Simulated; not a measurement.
# TiOF₂: single points with varied inputs, part 2 of 2

Gaussian basis; the settings change from run to run. The steps go on from the part before.

## 7. SVWN5/ANO-RCC-VTZP

Options: multiplicity 3.

The input, in.yaml:

```yaml
crystal:
  periodic: [false, false, false]
  atoms:
    - {symbol: O, position_ang: [0.045723, 0.470877, 1.512440]}
    - {symbol: Ti, position_ang: [-0.057734, -0.034398, 0.006513]}
    - {symbol: F, position_ang: [0.835050, -1.536346, -0.374152]}
    - {symbol: F, position_ang: [-0.823039, 1.099877, -1.144801]}
basis:
  gaussian: {orbitals: ANO-RCC-VTZP}
magnetization: {spin_polarized: true, initial_magnetization: 2}
hamiltonian: {xc: {name: SVWN5}}
```

The run is started by

```sh
dft run in.yaml --threads 4 --pin off --events-out ev --progress --plain --max-ram 10444MiB
```

Output:

```text
Functional definition: SVWN5
  name "SVWN5"
  cite "Dirac, Proc. Camb. Phil. Soc. 26, 376 (1930) doi:10.1017/S0305004100016108"
  cite "Slater, Phys. Rev. 81, 385 (1951) doi:10.1103/PhysRev.81.385"
  cite "Vosko, Wilk & Nusair, Can. J. Phys. 58, 1200 (1980) doi:10.1139/p80-159"
  exchange = slater_x
  correlation = vwn5_c
1149 factors; their error is unknown
mean field evaluation 1: about -30613.1737 eV, gradient 4.7e1 eV
mean field evaluation 2: about -30504.7347 eV, gradient 1.4e2 eV
mean field evaluation 4: about -30618.7251 eV, gradient 2.9e1 eV
mean field evaluation 8: about -30621.2402 eV, gradient 7.7e0 eV
mean field evaluation 16: about -30621.4850 eV, gradient 8.2e-2 eV
mean field evaluation 32: about -30621.4850 eV, gradient 8.1e-5 eV
mean field evaluation 64: about -30621.0970 eV, gradient 5.9e0 eV
mean field evaluation 96: about -30620.9998 eV, gradient 2.0e0 eV
mean field -30621.48500741 eV, -1125.3188180341 hartree, gradient 4.2e-6 eV, S^2 2.002334; 8 other end points of the search recorded, 0 dependent functions left out
reference -30621.48508045 eV, -1125.3188207184 hartree; 25, 23 occupied and 124, 126 virtual orbitals, 1149 factors
Total energy: -30621.48508045 eV, -1125.3188207184 hartree
Relativity: scalar
```

Run time: 13 s. Hardware: 4 threads of Intel Xeon Platinum 8259CL at 2.50GHz, shared host; peak memory 0.51 GiB.

⟨S²⟩ 2.002.

## 8. B97M-V/ANO-RCC-VTZP

Options: high accuracy, the search for lower states set to off.

in.yaml: that of step 7 with these lines changed.

```diff
@@ -9,3 +9,5 @@
   gaussian: {orbitals: ANO-RCC-VTZP}
-magnetization: {spin_polarized: true, initial_magnetization: 2}
-hamiltonian: {xc: {name: SVWN5}}
+hamiltonian: {xc: {name: B97M-V}}
+accuracy: high
+scf: {lower_state_search: off}
+output: {forces: true}
```

The command is unchanged.

Output:

```text
Functional definition: B97M-V
  name "B97M-V"
  cite "Mardirossian & Head-Gordon, J. Chem. Phys. 142, 074111 (2015) doi:10.1063/1.4907719"
  cite "Becke, J. Chem. Phys. 107, 8554 (1997) doi:10.1063/1.475007"
  cite "Vydrov & Van Voorhis, J. Chem. Phys. 133, 244103 (2010) doi:10.1063/1.3521275"
  # Of w^i u^j: cxij and so on, Table III.
  parameter cx00 = 1.000
  parameter cx01 = 1.308
  parameter cx02 = 1.901
  parameter cx10 = 0.416
  parameter cx11 = 3.070
  parameter css00 = 1.000
  parameter css02 = -1.855
  parameter css10 = -5.668
  parameter css32 = -20.497
  parameter css42 = -20.364
  parameter cos00 = 1.000
  parameter cos01 = 1.573
  parameter cos03 = -6.298
  parameter cos10 = 2.535
  parameter cos32 = -6.427
  parameter b = 6.0
  parameter c = 0.01
  gx(w, u) = cx00 + cx01*u + cx02*u^2 + (cx10 + cx11*u)*w
  gss(w, u) = css00 + css02*u^2 + css10*w + (css32*w^3 + css42*w^4)*u^2
  gos(w, u) = cos00 + cos01*u + cos03*u^3 + cos10*w + cos32*w^3*u^2
  exchange = spin_sum(e_x_unif_s*gx(b97_w, b97_u_x))
  correlation = spin_sum(e_c_pw_mod_same_spin*gss(b97_w, b97_u_same))
      + integral(e_c_pw_mod_opposite_spin*gos(b97_w_opposite, b97_u_opposite)) + vv10(b, c)
these checks for a lower state are left out or cut short: stability, starts, cluster_reference, orbital_swaps, neighbouring_geometries, increment
2849 factors; integrals over basis functions are off by at most 3.8e-9 eV
mean field evaluation 1: about -30706.6479 eV, gradient 9.3e1 eV
mean field evaluation 2: about -30309.7019 eV, gradient 4.8e2 eV
mean field evaluation 4: about -30719.5053 eV, gradient 2.4e1 eV
mean field evaluation 8: about -30720.5414 eV, gradient 9.4e-2 eV
mean field evaluation 16: about -30720.5424 eV, gradient 3.8e-5 eV
mean field -30720.54238182 eV, -1128.9591094005 hartree, gradient 2.5e-8 eV, S^2 0.000000; 0 other end points of the search recorded, 0 dependent functions left out
the calculation of the forces begins
reference -30720.54239537 eV, -1128.9591098984 hartree; 24, 24 occupied and 125, 125 virtual orbitals, 2849 factors
Total energy: -30720.54239537 eV, -1128.9591098984 hartree
Relativity: scalar
Atom 0 at     0.045723     0.470877     1.512440 Å, force     0.051532     0.199038     0.569744 eV/Å
Atom 1 at    -0.057734    -0.034398     0.006513 Å, force    -0.079327    -0.204545    -0.527950 eV/Å
Atom 2 at     0.835050    -1.536346    -0.374152 Å, force     0.065369    -0.079090     0.003045 eV/Å
Atom 3 at    -0.823039     1.099877    -1.144801 Å, force    -0.037573     0.084597    -0.044838 eV/Å
Dipole moment:    -0.141811    -0.150943    -0.211294 e Å
Checks for a lower state left out: stability, starts, cluster_reference, orbital_swaps, neighbouring_geometries, increment
```

It took 2.4 min on 4 threads of Intel Xeon Platinum 8259CL at 2.50GHz, shared host; peak memory 0.7 GiB.

Largest force 0.606 eV/Å, dipole 1.42 D.

## 9. BLYP/cc-pVTZ

Set apart from the defaults: D3(BJ) with three-body dispersion.

in.yaml: that of step 8 with these lines changed.

```diff
@@ -8,6 +8,4 @@
 basis:
-  gaussian: {orbitals: ANO-RCC-VTZP}
-hamiltonian: {xc: {name: B97M-V}}
-accuracy: high
-scf: {lower_state_search: off}
+  gaussian: {orbitals: cc-pVTZ}
+hamiltonian: {xc: {name: BLYP}, dispersion: d3bjatm}
 output: {forces: true}
```

Same command.

Output:

```text
Functional definition: BLYP
  name "BLYP"
  cite "Becke, Phys. Rev. A 38, 3098 (1988) doi:10.1103/PhysRevA.38.3098"
  cite "Lee, Yang & Parr, Phys. Rev. B 37, 785 (1988) doi:10.1103/PhysRevB.37.785"
  parameter beta = 0.0042
  parameter a = 0.04918
  parameter b = 0.132
  parameter c = 0.2533
  parameter d = 0.349
  exchange = b88_x(beta = beta)
  correlation = lyp_c(a = a, b = b, c = c, d = d)
966 factors; their error is unknown
mean field evaluation 1: about -30592.2576 eV, gradient 9.4e1 eV
mean field evaluation 2: about -30208.8070 eV, gradient 4.7e2 eV
mean field evaluation 4: about -30603.9238 eV, gradient 2.8e1 eV
mean field evaluation 8: about -30605.3030 eV, gradient 1.4e-1 eV
mean field evaluation 16: about -30605.2825 eV, gradient 9.7e-4 eV
mean field -30605.28251945 eV, -1124.7233875842 hartree, gradient 6.1e-5 eV, S^2 0.000000; 0 other end points of the search recorded, 0 dependent functions left out
the calculation of the forces begins
reference -30605.28288312 eV, -1124.7234009490 hartree; 24, 24 occupied and 134, 134 virtual orbitals, 966 factors
Total energy: -30605.39821116 eV, -1124.7276391760 hartree
Atom 0 at     0.045723     0.470877     1.512440 Å, force     0.140123     0.643787     1.900609 eV/Å
Atom 1 at    -0.057734    -0.034398     0.006513 Å, force    -0.217450    -0.486819    -1.196443 eV/Å
Atom 2 at     0.835050    -1.536346    -0.374152 Å, force     0.435334    -0.709165    -0.167697 eV/Å
Atom 3 at    -0.823039     1.099877    -1.144801 Å, force    -0.358007     0.552198    -0.536470 eV/Å
Dipole moment:    -0.133255    -0.143540    -0.204372 e Å
```

It took 2.5 s on 4 threads of Intel Xeon Platinum 8259CL at 2.50GHz, shared host.

Largest force 2.012 eV/Å, dipole 1.36 D.

## 10. B2GP-PLYP/def2-SVP

Set apart from the defaults: unrestricted orbitals, density fitting with def2-universal-jkfit, a grid of angular degree 23.

in.yaml: that of step 9 with these lines changed.

```diff
@@ -8,4 +8,4 @@
 basis:
-  gaussian: {orbitals: cc-pVTZ}
-hamiltonian: {xc: {name: BLYP}, dispersion: d3bjatm}
-output: {forces: true}
+  gaussian: {orbitals: def2-SVP, fitting: {mean_field: def2-universal-jkfit}, final_grid: {core_spheres: 8, valence_spheres: 7, degree: 23}}
+magnetization: {spin_polarized: true, initial_magnetization: 0}
+hamiltonian: {xc: {name: B2GP-PLYP}}
```

Launched as before.

Output:

```text
Functional definition: B2GP-PLYP
  name "B2GP-PLYP"
  cite "Karton, Tarnopolsky, Lamère, Schatz & Martin, J. Phys. Chem. A 112, 12868 (2008) doi:10.1021/jp801805p"
  cite "Becke, Phys. Rev. A 38, 3098 (1988) doi:10.1103/PhysRevA.38.3098"
  cite "Lee, Yang & Parr, Phys. Rev. B 37, 785 (1988) doi:10.1103/PhysRevB.37.785"
  parameter a = 0.65
  parameter c = 0.36
  exchange = (1 - a)*b88_x + a*exact_x
  correlation = (1 - c)*lyp_c + c*(mp2_os + mp2_ss)
495 factors; integrals over basis functions are off by at most 1.7e-1 eV
mean field evaluation 1: about -30552.2249 eV, gradient 5.9e1 eV
mean field evaluation 2: about -30552.2267 eV, gradient 5.9e1 eV
mean field evaluation 4: about -30565.3353 eV, gradient 2.0e1 eV
mean field evaluation 8: about -30566.5576 eV, gradient 1.1e-1 eV
mean field evaluation 16: about -30566.5580 eV, gradient 5.2e-4 eV
mean field evaluation 32: about -30496.6933 eV, gradient 7.0e1 eV
mean field -30566.55797551 eV, -1123.3002868428 hartree, gradient 6.2e-6 eV, S^2 0.000000; 0 other end points of the search recorded, 0 dependent functions left out
8 core orbitals not correlated: weight in the atoms' cores, before any rotation towards them, 1.000 or more for the frozen orbitals, at most 0.000 for the correlated occupied ones
reference -30566.55812067 eV, -1123.3002921772 hartree; 16, 16 occupied and 49, 49 virtual orbitals, 495 factors
second order -29.42736216 eV of doubles, -0.00000000 eV of singles
Total energy: -30577.15197104 eV, -1123.6896089978 hartree
```

Run time: 2.3 s. Hardware: 4 threads of Intel Xeon Platinum 8259CL at 2.50GHz, shared host.

⟨S²⟩ 0.000.

## 11. All runs side by side

```tsv
level	charge	multiplicity	geometry	functions	energy (eV)	time
B2PLYP/def2-mTZVP	0	3	relaxed	95	-30589.680	22 s
PBE0-DH/def2-SVPD	0	1	scaled	103	-30577.326	6 s
CCSD/6-31G	0	1	relaxed	56	-30552.820	1.4 s
revPBE/def2-TZVP	0	1	shaken	138	-30597.252	1.4 s
RPBE/def2-SVP	0	1	shaken	73	-30585.913	2.1 s
SVWN5/ANO-RCC-VTZP	0	3	relaxed	149	-30621.485	13 s
B97M-V/ANO-RCC-VTZP	0	1	relaxed	149	-30720.542	2.4 min
BLYP/cc-pVTZ	0	1	relaxed	158	-30605.398	2.5 s
B2GP-PLYP/def2-SVP	0	1	relaxed	73	-30577.152	2.3 s
```

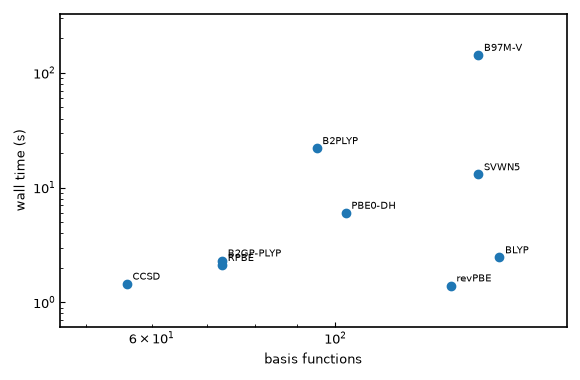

Wall time against the number of basis functions (shared host).

## 12. Results

What follows sums up all 2 parts.

```
                                         quantity                         value
                                             runs                             9
                                         quickest       revPBE/def2-TZVP, 1.4 s
                                          slowest  B97M-V/ANO-RCC-VTZP, 2.4 min
spread of total energies, same state and geometry                      167.7 eV
                  dipole, same state and geometry                1.36 to 1.42 D
```

**Reading.** Run time spans a factor of 102, from revPBE/def2-TZVP to B97M-V/ANO-RCC-VTZP. The jobs differ in tasks and options as well as level. The totals spread over 168 eV; they can't be compared across methods or bases. Some of these runs are scalar-relativistic and others not, which shifts the totals of all-electron atoms past neon by eV; core potentials, where a basis has them, take the core out of the total altogether. At the PBE0-D4/def2-TZVP geometry and in the same state, runs without warnings or point charges leave forces up to 2.01 eV/Å (BLYP/cc-pVTZ), against 24.2 eV/Å where the atoms were moved.
